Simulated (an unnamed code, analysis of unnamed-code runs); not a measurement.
# Migration in CdP2 (Pna2_1): Cd_i hop between interstitial places, charge +2, part 4 of 4

Wanted: path and barrier of a jump of Cd in CdP2 (Pna2_1) at charge +2. The case: Cd_i hop between interstitial places, in a cell of 48 host atoms with 1 Cd put in.

unnamed code; plane-wave PAW DFT, PBEsol; nudged elastic band between two relaxed defect structures at fixed charge in a uniform background.

So far: The starting structure; Relaxation of the start point, charge +2; Relaxation of the end point, charge +2; Nudged elastic band, charge +2.

## (4) Nudged elastic band, charge +2 (continued)

Images along the path:

```tsv
image	path (Å)	energy (eV)	Cd49: x, y, z (Å)
0	0.000	0.0000	-8.486, 6.539, 0.235
1	1.366	0.0331	-7.925, 7.426, -0.372
2	2.732	0.4200	-7.363, 7.516, -1.221
3	4.098	0.7022	-7.296, 6.759, -2.058
4	5.594	0.5113	-7.301, 5.771, -2.914
5	7.089	0.0465	-6.905, 4.870, -2.949
6	8.585	0.0000	-6.304, 3.861, -2.330
```

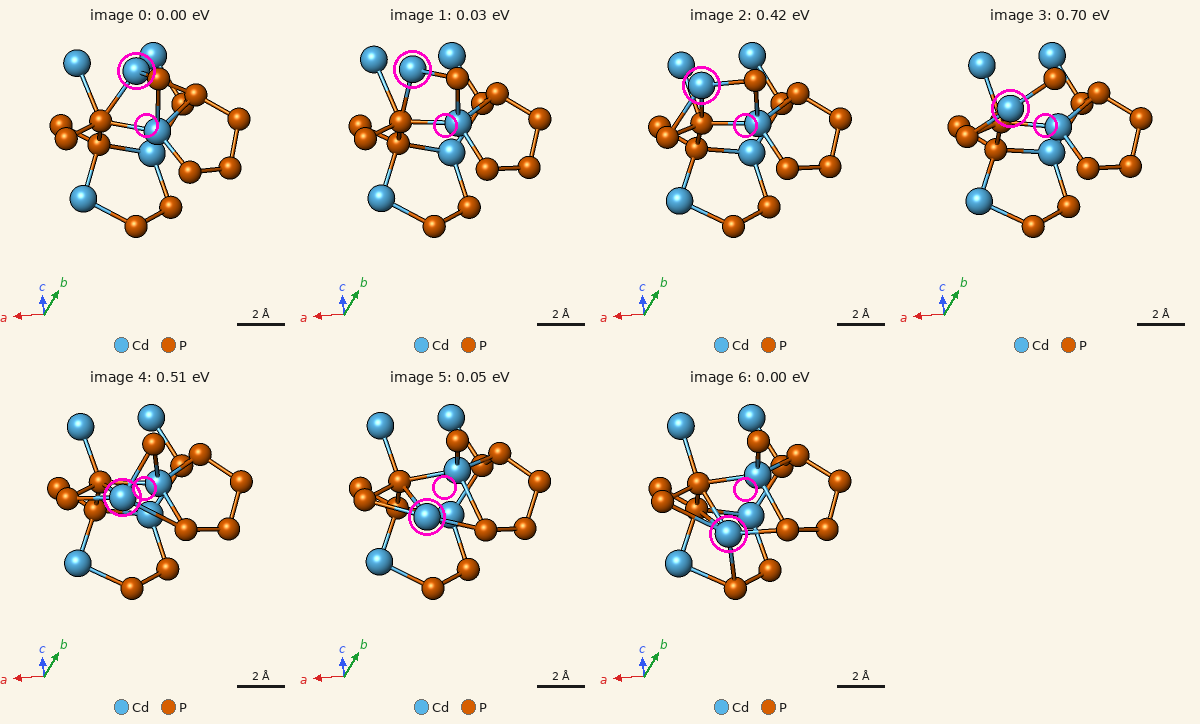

Images along the path; Cd49 is ringed. A ring with no atom in it marks the middle of the ideal hop.

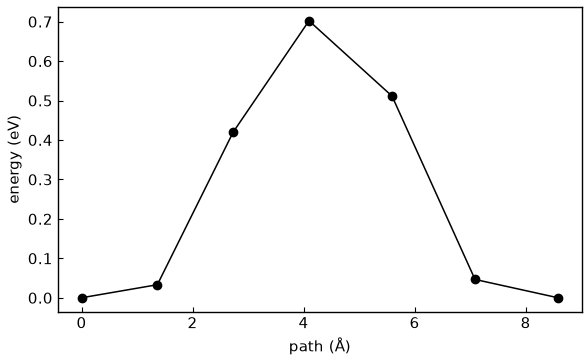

Energy along the path.

Read from the output:

```
free energy      : -162828.2406 eV
barrier forward  : 0.7022 eV
barrier backward : 0.7022 eV
end less start   : 3.82e-5 eV
hop length       : 4.302 Å
```

Track of the atom that was set to move:

```tsv
image	x (Å)	y (Å)	z (Å)	nearest neighbour	distance (Å)
0	-8.486	6.539	0.235	P	2.61
1	-7.925	7.426	-0.372	P	2.579
2	-7.363	7.516	-1.221	P	2.579
3	-7.296	6.759	-2.058	P	2.466
4	-7.301	5.771	-2.914	P	2.623
5	-6.905	4.87	-2.949	P	2.604
6	-6.304	3.861	-2.33	P	2.61
```

The band met its tolerance of 0.05 eV/Å after 32 iterations, with image 3 on top (the start counts as 0). Cd49, which moves farthest between the ends, has 4 P at 2.61 to 2.95 Å and 2 Cd at 2.77 to 2.81 Å nearest at the start and 4 P at 2.47 to 2.73 Å and 1 Cd at 2.77 Å at the top. In at least one step between neighbouring images a covalent bond changes partner or an atom goes far. The images sample such a step coarsely, so the top may lie higher.

## (5) Single point at the start point, PBEsol, denser k-mesh

Three single points on a mesh of more k-points (start, top, end) test the sampling. The start is shown; top and end are run alike.

This step: plane-wave PAW DFT, PBEsol; single point of a defect supercell on a structure of the PBEsol path.

The input, qp2.start.mesh/input.yaml:

```yaml
crystal:
  lattice:
    - [9.85872724, 5.38505532, 0.0]
    - [-9.85872724, 5.38505532, 0.0]
    - [0.0, 0.0, 10.31315542]
  atoms:
    - { symbol: Cd, position: [0.39600361, 0.02627644, 0.14129316] }
    - { symbol: Cd, position: [0.87043732, 0.51984189, 0.12930013] }
[... 4 atom lines left out ...]
    - { symbol: Cd, position: [0.0240908, 0.87187257, 0.37587296] }
[... 3 atom lines left out ...]
    - { symbol: P, position: [0.13171614, 0.63877435, 0.05896912] }
[... 4 atom lines left out ...]
    - { symbol: P, position: [0.86603718, 0.86452331, 0.05009324] }
[... 1 atom line left out ...]
    - { symbol: P, position: [0.84216085, 0.71693268, 0.20444345] }
[... 12 atom lines left out ...]
    - { symbol: Cd, position: [-0.00427523, 0.81605526, 0.86056088] }
[... 10 atom lines left out ...]
    - { symbol: P, position: [0.82051793, 0.69971609, 0.68914582] }
[... 1 atom line left out ...]
    - { symbol: P, position: [0.66505291, 0.78374953, 0.94947685] }
[... 2 atom lines left out ...]
    - { symbol: P, position: [0.21961814, 0.83436597, 0.95234915] }
    - { symbol: P, position: [0.71903885, 0.3422752, 0.95353259] }
    - { symbol: Cd, position: [0.17675103, 1.03746972, 0.02281565] }
total_charge: 2
basis:
  ecutwfc: 420
  xc_grid: 2
hamiltonian:
  xc: pbesol
kpoints:
  mp_grid: { grid: [2, 2, 2], shift: [0.5, 0.5, 0.5] }
scf:
  occupations: { method: fixed }
  max_iter: 100
output:
  forces: true
  eigenvalues: true
checkpoint:
  write: "../qp2.start.mesh.run"
  compress: false
  write_wavefunctions: false
  write_every: 100000
```

The run is started by

```
> dft run input.yaml --threads 4 --pin off --max-ram 7536MiB --backend cpu --events-out ev --progress --plain --runs-dir out
```

Numbers of over 12 decimals in the logs are rounded to 6 here.

The program printed:

```text
[...]
Crystal: 49 atoms, lattice volume = 1095.047 Å³
Basis set: ecut = 420 eV, 21327 PW (Γ), exchange–correlation on 160×160×144 points (8 copies of the dense FFT grid, shifted against one another)
Bands: 299, of which v1, the nominal top of the filled ones, is band 249 counted from 1 (248 counted from 0)
Symmetry: 1 space group operations
[...]
k-points: 4 of 8 (time reversal used)
[...]
SCF iter   1: F=—  HF=-162832.579210 eV  |F-HF|=—  |Δ(HF+E_count)|=         —  Δρ=1.55e-2  dr2=3.61e0  ethr=1.77e-3  ⟨swp⟩=6.0  Hψ=4288  notcnv=0  defer=192
[...]
SCF iter   3: F=—  HF=-162831.422240 eV  |F-HF|=—  |Δ(HF+E_count)|=   5.34e-2  Δρ=1.40e-3  dr2=2.87e-2  ethr=4.35e-5  ⟨swp⟩=3.0  Hψ=1581  notcnv=0  defer=148
[...]
Internal energy: -162831.420141 eV  (E = F + TS)
E sigma→0 (E₀):  -162831.420141 eV
Fermi energy:    7.578360 eV
[...]
--- Forces (eV/Å), atoms counted from 1 ---
  atom   1  Cd     0.02627532     0.06459893     0.01880701
  atom   2  Cd    -0.06171661     0.03485313     0.00735255
  [... 4 atoms left out ...]
  atom   7  Cd     0.06341431     0.03116895     0.01651585
  [... 3 atoms left out ...]
  atom  11  P      0.07480544    -0.12563358    -0.03918720
  [... 4 atoms left out ...]
  atom  16  P     -0.00819137     0.06952611    -0.01889587
  [... 1 atom left out ...]
  atom  18  P      0.10444419    -0.01742765    -0.00600887
  [... 12 atoms left out ...]
  atom  31  Cd     0.12093063    -0.01034786     0.00143944
  [... 10 atoms left out ...]
  atom  42  P      0.02429055    -0.02146183    -0.03774967
  [... 4 atoms left out ...]
  atom  47  P     -0.00492534    -0.00744063    -0.00631842
  atom  48  P     -0.06183043    -0.00625955    -0.01532354
  atom  49  Cd    -0.03398813     0.03956628    -0.00246981
  max |Σ_I F_I| component: 2.05e-5 eV/Å
--- Band table (eV) ---
[...]
[... further k-points left out ...]
[key lines of the parts left out:]
SCF converged after 9 iterations
Free energy (F): -162831.420141 eV
```

It took 19 s on 4 threads of AMD EPYC 9R45, shared host; peak memory 5.3 GiB; 72 s of CPU time.

This step gave:

* free energy: -162831.4201 eV

## (6) Barrier from single points, PBEsol, denser k-mesh

Analysis of the runs above: barrier from PBEsol single points on the PBEsol path.

It gives:

```yaml
barrier_forward: 0.8811 eV
barrier_backward: 0.8808 eV
end_less_start: 2.86e-4 eV
```

This gives 0.881 eV against the band's 0.702 eV (backward 0.881 against 0.702 eV), so the sampling matters here.

## (7) Summary of results

```yaml
barrier_forward: 0.70 eV (in doubt, see below)
barrier_backward: 0.70 eV
end_less_start: 0.00 eV
hop_length: 4.30 Å
band_iterations_as_the_log_counts_them: 32
barrier_from_single_points_pbesol_denser_k_mesh: 0.88 eV (in doubt, see below)
```

What this shows: The top of the band lies 0.70 eV above the start and 0.70 eV above the end, which are alike in energy and neighbours. In at least one step between neighbouring images a covalent bond changes partner or an atom goes far. The images sample such a step coarsely, so the top may lie higher. On the mesh of more k-points the top lies 0.88 eV above the start and 0.88 eV above the end, so the band's own sampling is not converged. At the top Cd49 stands 2.47 Å from its nearest P, 0.14 Å closer than at the start. No image-charge correction is applied; it largely cancels along a path if the charge stays localised alike. What this leaves open: sampling at the zone centre alone can move energies of charged and open-shell states by tenths of an eV or more in cells of this size; spin–orbit coupling, which can matter with heavy atoms, is left out.

[Logs are printed without paths, hosts, clocks, repeated set-up lines and the standing remarks that a program may print on its own settings, such as how far it seeks lower states.]

[Hosts, paths, dates, database ids (printed as entryN), source tags and the programs' standing remarks are cut or masked in the printed files.]
